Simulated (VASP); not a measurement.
# MnSi with PBEsol + D3(BJ) + U: from relaxation to properties, part 5 of 11

What structure and properties does PBEsol + D3(BJ) + U give MnSi, and how near are they to the measured ones? The start is a cell from a database of measured crystal structures.

VASP 6.6.1; PBEsol with D3(BJ), DFT+U (Mn d 5 eV), spin-polarised from a ferromagnetic start; plane waves and PAW (Mn_pv, Si).

Still holding for the runs below: The magnetic state follows from one typed start and may not be the lowest. The k-mesh is coarse for a metal. A U on the itinerant d states of such a compound is hard to justify; it moves the bands at the Fermi level and favours large moments.

So far, moment of the cell, from the last line of the log (μB): step 2 (relaxing cell and atoms (PBEsol + D3(BJ) + U)) 15.3; step 3 (second relaxation) 15.2.

The database entry behind the starting cell differs from later determinations by our own check (0.1 to 0.3 % short, probably kX units), so it need not match the best structure at ambient conditions.

### 5. Band structure (PBEsol + D3(BJ) + U)

The mesh alone shows little of the dispersion and can miss band extrema, so KPOINTS_OPT adds a path through the symmetry points after the self-consistent cycle.

File INCAR:

```
SYSTEM = MnSi
PREC = Accurate
ENCUT = 400
EDIFF = 1E-06
NELM = 100
ISMEAR = 0
SIGMA = 0.05
LREAL = .FALSE.
ALGO = Normal
GGA = PS
IVDW = 12
NBANDS = 68
ISPIN = 2
MAGMOM = 4.054 4.054 4.054 4.054 -0.135 -0.135 -0.135 -0.135
LDAU = .TRUE.
LDAUTYPE = 2
LDAUL = 2 -1
LDAUU = 5 0
LDAUJ = 0 0
LDAUPRINT = 1
LASPH = .TRUE.
LMAXMIX = 4
LORBIT = 11
LWAVE = .FALSE.
LCHARG = .FALSE.
KPAR = 4
```

File POSCAR:

```
MnSi
1.0
    4.9185506269      0.0000000000      0.0000000000
    0.0000000000      4.9185506269      0.0000000000
    0.0000000000      0.0000000000      4.9185506269
Mn Si
4 4
Direct
    0.1474344538      0.1474344538      0.1474344538
    0.3525655462      0.8525655462      0.6474344538
    0.6474344538      0.3525655462      0.8525655462
    0.8525655462      0.6474344538      0.3525655462
    0.8459771784      0.8459771784      0.8459771784
    0.6540228216      0.1540228216      0.3459771784
    0.3459771784      0.6540228216      0.1540228216
    0.1540228216      0.3459771784      0.6540228216
```

File KPOINTS:

```
Automatic mesh
0
Gamma
5 5 5
0 0 0
```

File KPOINTS_OPT:

```
Line mode
12
Line-mode
Reciprocal
  0.00000000   0.00000000   0.00000000 GAMMA
  0.00000000   0.50000000   0.00000000 X

  0.00000000   0.50000000   0.00000000 X
  0.50000000   0.50000000   0.00000000 M

  0.50000000   0.50000000   0.00000000 M
  0.00000000   0.00000000   0.00000000 GAMMA

  0.00000000   0.00000000   0.00000000 GAMMA
  0.50000000   0.50000000   0.50000000 R

  0.50000000   0.50000000   0.50000000 R
  0.00000000   0.50000000   0.00000000 X

  0.50000000   0.50000000   0.00000000 M
  0.50000000   0.50000000   0.50000000 R
```

Potentials, in the order of the species: Mn_pv and Si (PBE family, release 64).

The run is started by

```console
$ mpirun -np 4 vasp_std
```

Log:

```text
[... set-up lines as in an earlier step ...]
 entering main loop
       N       E                     dE             d eps       ncg     rms          rms(c)
DAV:   1     0.669944636106E+03    0.66994E+03   -0.28910E+04  3072   0.929E+02
DAV:   2    -0.398850915988E+00   -0.67034E+03   -0.62288E+03  2992   0.309E+02
DAV:   3    -0.492401432215E+02   -0.48841E+02   -0.46611E+02  3300   0.956E+01
DAV:   4    -0.502398968657E+02   -0.99975E+00   -0.99333E+00  3392   0.133E+01
DAV:   5    -0.502534390520E+02   -0.13542E-01   -0.13539E-01  3384   0.166E+00    0.261E+01
DAV:   6    -0.516756910105E+02   -0.14223E+01   -0.29640E+01  3324   0.474E+01    0.331E+01
DAV:   7    -0.490080001760E+02    0.26677E+01   -0.79387E+00  3320   0.224E+01    0.117E+01
DAV:   8    -0.492187068669E+02   -0.21071E+00   -0.59922E-01  3584   0.386E+00    0.730E+00
DAV:   9    -0.491271813483E+02    0.91526E-01   -0.21249E-01  3668   0.266E+00    0.428E+00
DAV:  10    -0.492292320413E+02   -0.10205E+00   -0.54524E-02  3376   0.143E+00    0.192E+00
DAV:  11    -0.492402961855E+02   -0.11064E-01   -0.22972E-02  3500   0.865E-01    0.405E-01
DAV:  12    -0.492407234797E+02   -0.42729E-03   -0.37524E-03  3356   0.229E-01    0.222E-01
DAV:  13    -0.492407720228E+02   -0.48543E-04   -0.12437E-04  3652   0.610E-02    0.907E-02
DAV:  14    -0.492407451907E+02    0.26832E-04   -0.55138E-05  3420   0.424E-02    0.451E-02
DAV:  15    -0.492407480527E+02   -0.28620E-05   -0.99035E-06  3160   0.128E-02    0.157E-02
DAV:  16    -0.492407500989E+02   -0.20463E-05   -0.20374E-06  2724   0.799E-03    0.996E-03
DAV:  17    -0.492407505154E+02   -0.41643E-06   -0.46616E-07  1720   0.331E-03
   1 F= -.51701687E+02 E0= -.51699833E+02  d E =-.370767E-02  mag=    15.2410
 Start KPOINTS_OPT (optional k-point list driver)
k-point batch [1-11\72]
       N       E                     dE             ncg
DAV:   1    -0.349805929653E+03   -0.62306E+04     3080
DAV:   2    -0.758959123156E+04   -0.72398E+04     3000
DAV:   3    -0.811786479975E+04   -0.52827E+03     3320
DAV:   4    -0.812829959036E+04   -0.10435E+02     3448
DAV:   5    -0.812844888526E+04   -0.14929E+00     3368
DAV:   6    -0.812845285022E+04   -0.39650E-02     3376
DAV:   7    -0.812845300024E+04   -0.15001E-03     3432
DAV:   8    -0.812845300703E+04   -0.67918E-05     3036
DAV:   9    -0.812845300737E+04   -0.33844E-06     2280
[...]
k-point batch [67-72\72]
       N       E                     dE             ncg
DAV:   1     0.834345818142E+04   -0.11139E+05     1680
DAV:   2     0.433059483569E+04   -0.40129E+04     1632
DAV:   3     0.403517592128E+04   -0.29542E+03     1808
DAV:   4     0.402863087416E+04   -0.65450E+01     1776
DAV:   5     0.402853981839E+04   -0.91056E-01     1832
DAV:   6     0.402853746667E+04   -0.23517E-02     1768
DAV:   7     0.402853737823E+04   -0.88442E-04     1848
DAV:   8     0.402853737417E+04   -0.40558E-05     1672
DAV:   9     0.402853737399E+04   -0.18662E-06     1152
```

Wall time 2.2 min (4 MPI ranks of Intel Xeon Platinum 8488C (Sapphire Rapids), shared host); peak memory 1.3 GiB; 8.9 min of CPU time.

OUTCAR, selected parts (step 5):

```text
   k-points           NKPTS =     11   k-points in BZ     NKDIM =     11   number of bands    NBANDS=     68

   NELECT =      68.0000    total number of electrons

atom =   1  type =  1  l = 2

 onsite density matrix

spin component  1

  0.9056 -0.0065 -0.0017 -0.0065  0.0006
 -0.0065  0.9056  0.0004 -0.0065 -0.0018
 -0.0017  0.0004  0.9000  0.0014 -0.0000
 -0.0065 -0.0065  0.0014  0.9056  0.0012
  0.0006 -0.0018 -0.0000  0.0012  0.9000

spin component  2

 occupancies and eigenvectors

  o =  0.0737  v =  0.0000  0.0000  0.0000  0.0000  0.0000 -0.6352 -0.0959 -0.2214  0.7311  0.0613      0.0000  0.0000  0.0000  0.0000  0.0000  0.0000  0.0000  0.0000  0.0000  0.0000
  o =  0.0737  v =  0.0000  0.0000  0.0000  0.0000  0.0000 -0.4775  0.7888  0.0613 -0.3114  0.2214      0.0000  0.0000  0.0000  0.0000  0.0000  0.0000  0.0000  0.0000  0.0000  0.0000
  o =  0.1057  v =  0.0000  0.0000  0.0000  0.0000  0.0000 -0.5774 -0.5774 -0.0000 -0.5774 -0.0000      0.0000  0.0000  0.0000  0.0000  0.0000  0.0000  0.0000  0.0000  0.0000  0.0000
  o =  0.1124  v =  0.0000  0.0000  0.0000  0.0000  0.0000  0.1866 -0.1101 -0.5110 -0.0765  0.8283      0.0000  0.0000  0.0000  0.0000  0.0000  0.0000  0.0000  0.0000  0.0000  0.0000
  o =  0.1124  v =  0.0000  0.0000  0.0000  0.0000  0.0000 -0.0194 -0.1519  0.8283  0.1713  0.5110      0.0000  0.0000  0.0000  0.0000  0.0000  0.0000  0.0000  0.0000  0.0000  0.0000
  o =  0.8927  v =  0.5774  0.5774  0.0000  0.5774  0.0000  0.0000  0.0000  0.0000  0.0000  0.0000      0.0000  0.0000  0.0000  0.0000  0.0000  0.0000  0.0000  0.0000  0.0000  0.0000
  o =  0.8996  v =  0.1155  0.0150  0.9390 -0.1305  0.2960  0.0000  0.0000  0.0000  0.0000  0.0000      0.0000  0.0000  0.0000  0.0000  0.0000  0.0000  0.0000  0.0000  0.0000  0.0000
  o =  0.8996  v =  0.0840 -0.1421  0.2960  0.0580 -0.9390  0.0000  0.0000  0.0000  0.0000  0.0000      0.0000  0.0000  0.0000  0.0000  0.0000  0.0000  0.0000  0.0000  0.0000  0.0000
  o =  0.9125  v = -0.7932  0.5100  0.1546  0.2832 -0.0819  0.0000  0.0000  0.0000  0.0000  0.0000      0.0000  0.0000  0.0000  0.0000  0.0000  0.0000  0.0000  0.0000  0.0000  0.0000
  o =  0.9125  v = -0.1309 -0.6215  0.0819  0.7524  0.1546  0.0000  0.0000  0.0000  0.0000  0.0000      0.0000  0.0000  0.0000  0.0000  0.0000  0.0000  0.0000  0.0000  0.0000  0.0000

atom =   2  type =  1  l = 2

 onsite density matrix

spin component  1

  0.9056  0.0065 -0.0017  0.0065  0.0006
  0.0065  0.9056 -0.0004 -0.0065  0.0018
 -0.0017 -0.0004  0.9000 -0.0014 -0.0000
  0.0065 -0.0065 -0.0014  0.9056 -0.0012
  0.0006  0.0018 -0.0000 -0.0012  0.9000

spin component  2

  0.0857 -0.0100 -0.0043 -0.0100  0.0056
 -0.0100  0.0857  0.0027  0.0100  0.0065
 -0.0043  0.0027  0.1103 -0.0070  0.0000
 -0.0100  0.0100 -0.0070  0.0857 -0.0009
  0.0056  0.0065  0.0000 -0.0009  0.1103

 occupancies and eigenvectors

  o =  0.0737  v =  0.0000  0.0000  0.0000  0.0000  0.0000  0.7669  0.2031  0.1830  0.5638 -0.1389      0.0000  0.0000  0.0000  0.0000  0.0000  0.0000  0.0000  0.0000  0.0000  0.0000
  o =  0.0737  v =  0.0000  0.0000  0.0000  0.0000  0.0000  0.2082  0.7683 -0.1389 -0.5600 -0.1830      0.0000  0.0000  0.0000  0.0000  0.0000  0.0000  0.0000  0.0000  0.0000  0.0000
  o =  0.1057  v =  0.0000  0.0000  0.0000  0.0000  0.0000  0.5774 -0.5774  0.0000 -0.5774  0.0000      0.0000  0.0000  0.0000  0.0000  0.0000  0.0000  0.0000  0.0000  0.0000  0.0000
  o =  0.1124  v =  0.0000  0.0000  0.0000  0.0000  0.0000 -0.1817 -0.0502  0.7677 -0.1314 -0.5982      0.0000  0.0000  0.0000  0.0000  0.0000  0.0000  0.0000  0.0000  0.0000  0.0000
  o =  0.1124  v =  0.0000  0.0000  0.0000  0.0000  0.0000  0.0469  0.1808  0.5982 -0.1339  0.7677      0.0000  0.0000  0.0000  0.0000  0.0000  0.0000  0.0000  0.0000  0.0000  0.0000
  o =  0.8927  v = -0.5774  0.5774  0.0000  0.5774 -0.0000  0.0000  0.0000  0.0000  0.0000  0.0000      0.0000  0.0000  0.0000  0.0000  0.0000  0.0000  0.0000  0.0000  0.0000  0.0000
[...]
o =  0.9125  v = -0.4310 -0.8032 -0.0420 -0.3722  0.1698  0.0000  0.0000  0.0000  0.0000  0.0000      0.0000  0.0000  0.0000  0.0000  0.0000  0.0000  0.0000  0.0000  0.0000  0.0000

atom =   4  type =  1  l = 2

 onsite density matrix

spin component  1

  0.9056 -0.0065  0.0017  0.0065 -0.0006
 -0.0065  0.9056 -0.0004  0.0065  0.0018
  0.0017 -0.0004  0.9000  0.0014  0.0000
  0.0065  0.0065  0.0014  0.9056  0.0012
 -0.0006  0.0018  0.0000  0.0012  0.9000

spin component  2

 occupancies and eigenvectors

  o =  0.0737  v =  0.0000  0.0000  0.0000  0.0000  0.0000  0.0502 -0.7119  0.1728 -0.6617  0.1514      0.0000  0.0000  0.0000  0.0000  0.0000  0.0000  0.0000  0.0000  0.0000  0.0000
  o =  0.0737  v =  0.0000  0.0000  0.0000  0.0000  0.0000  0.7931 -0.3531 -0.1514  0.4400  0.1728      0.0000  0.0000  0.0000  0.0000  0.0000  0.0000  0.0000  0.0000  0.0000  0.0000
  o =  0.1057  v =  0.0000  0.0000  0.0000  0.0000  0.0000  0.5774  0.5774  0.0000 -0.5774  0.0000      0.0000  0.0000  0.0000  0.0000  0.0000  0.0000  0.0000  0.0000  0.0000  0.0000
  o =  0.1124  v =  0.0000  0.0000  0.0000  0.0000  0.0000 -0.1410  0.1777  0.0627  0.0367  0.9712      0.0000  0.0000  0.0000  0.0000  0.0000  0.0000  0.0000  0.0000  0.0000  0.0000
  o =  0.1124  v =  0.0000  0.0000  0.0000  0.0000  0.0000  0.1238  0.0602  0.9712  0.1840 -0.0627      0.0000  0.0000  0.0000  0.0000  0.0000  0.0000  0.0000  0.0000  0.0000  0.0000
  o =  0.8927  v = -0.5774 -0.5774 -0.0000  0.5774  0.0000  0.0000  0.0000  0.0000  0.0000  0.0000      0.0000  0.0000  0.0000  0.0000  0.0000  0.0000  0.0000  0.0000  0.0000  0.0000
  o =  0.8996  v =  0.1425 -0.0622 -0.9539  0.0803  0.2438  0.0000  0.0000  0.0000  0.0000  0.0000      0.0000  0.0000  0.0000  0.0000  0.0000  0.0000  0.0000  0.0000  0.0000  0.0000
  o =  0.8996  v =  0.0104 -0.1286  0.2438 -0.1182  0.9539  0.0000  0.0000  0.0000  0.0000  0.0000      0.0000  0.0000  0.0000  0.0000  0.0000  0.0000  0.0000  0.0000  0.0000  0.0000
  o =  0.9125  v =  0.8010 -0.4596  0.1606  0.3414 -0.0695  0.0000  0.0000  0.0000  0.0000  0.0000      0.0000  0.0000  0.0000  0.0000  0.0000  0.0000  0.0000  0.0000  0.0000  0.0000
  o =  0.9125  v = -0.0682 -0.6596 -0.0695 -0.7278 -0.1606  0.0000  0.0000  0.0000  0.0000  0.0000      0.0000  0.0000  0.0000  0.0000  0.0000  0.0000  0.0000  0.0000  0.0000  0.0000

 E-fermi :   8.8380

 spin component 1
 k-point     1 :       0.0000    0.0000    0.0000
  band No.  band energies     occupation
    ...
     38       5.7056      1.00000
     39       5.7056      1.00000
     40       8.7799      0.95001
     41       8.7799      0.95001
     42       8.7799      0.95001
     43       9.6339      0.00000
     44       9.6339      0.00000
     45      10.2121      0.00000
     46      10.2121      0.00000
     47      10.2121      0.00000
    ...

 k-point     2 :       0.2000    0.0000    0.0000
  band No.  band energies     occupation
    ...
     39       7.2433      1.00000
     40       7.6658      1.00000
     41       8.0445      1.00000
     42       8.5279      1.00000
     43       8.7768      0.95829
     44      10.0883      0.00000
     45      10.5353      0.00000
     46      10.6080      0.00000
     47      11.0291      0.00000
     48      12.0839      0.00000
    ...

 Edisp (eV)   -2.46094

  Total       0.01829     0.01829     0.01829    -0.00000     0.00000     0.00000
  in kB       0.24629     0.24629     0.24629    -0.00000     0.00000     0.00000
  external pressure =        0.25 kB  Pullay stress =        0.00 kB

 POSITION                                       TOTAL-FORCE (eV/Angst)
 -----------------------------------------------------------------------------------
      0.72516      0.72516      0.72516        -0.000483     -0.000483     -0.000483
      1.73411      4.19339      3.18444         0.000483      0.000483     -0.000483
      3.18444      1.73411      4.19339        -0.000483      0.000483      0.000483
      4.19339      3.18444      1.73411         0.000483     -0.000483      0.000483
      4.16098      4.16098      4.16098        -0.001799     -0.001799     -0.001799
      3.21684      0.75757      1.70171         0.001799      0.001799     -0.001799
      1.70171      3.21684      0.75757        -0.001799      0.001799      0.001799
      0.75757      1.70171      3.21684         0.001799     -0.001799      0.001799
 -----------------------------------------------------------------------------------
    total drift:                                0.000000     -0.000000      0.000000

  FREE ENERGIE OF THE ION-ELECTRON SYSTEM (eV)
  ---------------------------------------------------
  free  energy   TOTEN  =       -51.7016872138 eV

  energy  without entropy=      -51.6979795388  energy(sigma->0) =      -51.69983338

[... 12 parts as in an earlier step ...]

[... 12 further parts left out ...]
```

Numbers from this step:

| Quantity | Value |
| --- | --- |
| bands | 68 |
| pressure | 0.02463 GPa |

Spin up. Electronic bands along the path, in eV, zero at the Fermi level; # counts the bands kept:

| point | #27 | #28 | #29 | #30 | #31 | #32 | #33 | #34 |
| --- | --- | --- | --- | --- | --- | --- | --- | --- |
| Γ | -3.13 | -0.06 | -0.06 | -0.06 | 0.80 | 0.80 | 1.37 | 1.37 |
| X | -1.71 | -1.71 | -1.40 | -1.40 | 1.71 | 1.71 | 2.23 | 2.23 |
| M | -2.00 | -2.00 | -0.89 | -0.89 | 0.04 | 0.04 | 3.25 | 3.25 |
| Γ | -3.13 | -0.06 | -0.06 | -0.06 | 0.80 | 0.80 | 1.37 | 1.37 |
| R | -3.60 | -3.60 | 2.87 | 2.87 | 2.87 | 2.87 | 3.62 | 3.62 |
| X | -1.71 | -1.71 | -1.40 | -1.40 | 1.71 | 1.71 | 2.23 | 2.23 |
| jump to M | -2.00 | -2.00 | -0.89 | -0.89 | 0.04 | 0.04 | 3.25 | 3.25 |
| R | -3.60 | -3.60 | 2.87 | 2.87 | 2.87 | 2.87 | 3.62 | 3.62 |

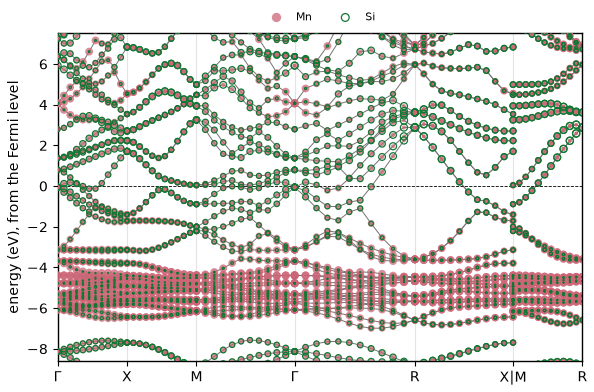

Electronic bands along the path; dots are coloured as in the legend, and their area grows with the weight.

Spin down. Electronic bands along the path, in eV, zero at the Fermi level; # counts the bands kept:

| point | #11 | #12 | #13 | #14 | #15 | #16 | #17 | #18 |
| --- | --- | --- | --- | --- | --- | --- | --- | --- |
| Γ | -1.40 | -1.40 | -0.70 | -0.70 | -0.70 | -0.61 | 0.37 | 0.37 |
| X | -1.49 | -1.49 | -0.29 | -0.29 | -0.04 | -0.04 | 0.45 | 0.45 |
| M | -2.34 | -2.34 | -0.30 | -0.30 | 0.61 | 0.61 | 1.49 | 1.49 |
| Γ | -1.40 | -1.40 | -0.70 | -0.70 | -0.70 | -0.61 | 0.37 | 0.37 |
| R | -0.19 | -0.19 | -0.14 | -0.14 | -0.14 | -0.14 | 2.03 | 2.03 |
| X | -1.49 | -1.49 | -0.29 | -0.29 | -0.04 | -0.04 | 0.45 | 0.45 |
| jump to M | -2.34 | -2.34 | -0.30 | -0.30 | 0.61 | 0.61 | 1.49 | 1.49 |
| R | -0.19 | -0.19 | -0.14 | -0.14 | -0.14 | -0.14 | 2.03 | 2.03 |

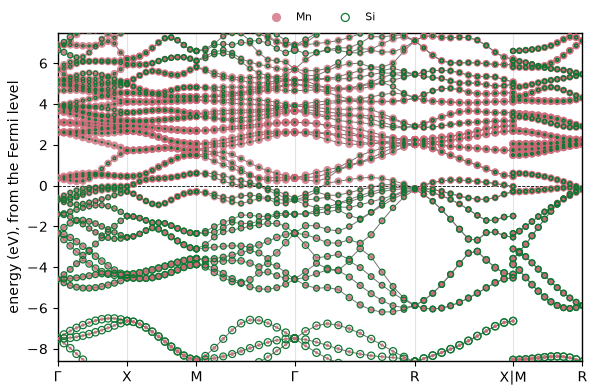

Electronic bands along the path; dots are coloured as in the legend, and their area grows with the weight.

There is no gap at this level.

Spin up: of the bands kept, 3 cross the Fermi level on this path. Spin down: of the bands kept, 2 cross the Fermi level on this path.

(Continued in part 6 of 11.)

[Lines on the potential files, build, host, timing and source positions are cut from VASP's logs without a mark.]

[Logs are printed without paths, hosts, clocks, repeated set-up lines and the standing remarks that a program may print on its own settings, such as how far it seeks lower states.]

[Hosts, paths, dates, database ids (printed as entryN), source tags and the programs' standing remarks are cut or masked in the printed files.]

[A measured line is paired with the nearest computed mode of its activity, which favours agreement.]

[In band tables of VASP the shares of atoms and orbitals are scaled to a sum of 1 inside the atoms' spheres.]
